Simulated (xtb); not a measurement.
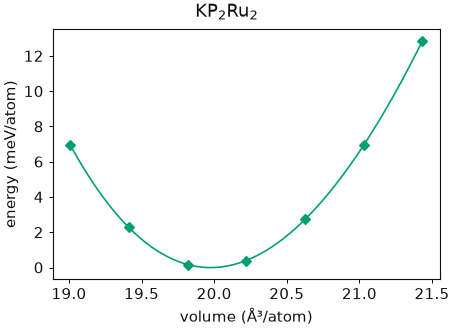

The picture above shows the energy against volume for KP₂Ru₂, space group I4/mmm (No. 139).

Cell as given: a = 6.864 Å, b = 6.864 Å, c = 6.864 Å, α = 145.92°, β = 145.92°, γ = 48.97°; 5 atoms.

Method: interatomic potential or force field; energies at scaled volumes of the given cell, shape and fractions fixed, counted from the fit's minimum, third-order Birch-Murnaghan fit (xtb 6.7.1).

| setting | value |
| --- | --- |
| method | GFN-FF |
| potentials | GFN FF |

### How stiff is the solid, and where is its volume at rest?

A third-order Birch–Murnaghan fit gives V0 = 19.98 Å³/atom, B0 = 43.7 GPa and B′ = 4.2.

Note: periodic GFN-FF energy per atom depends on the supercell; shape and atomic fractions are frozen while scaling, which makes layered, chain and framework solids too stiff.

Timing: the xtb run behind this needed 0.25 s of wall time on one thread of Arm Neoverse V1. Command: `xtb POSCAR --gfnff --grad`. The host was shared with other jobs, which can slow a run.
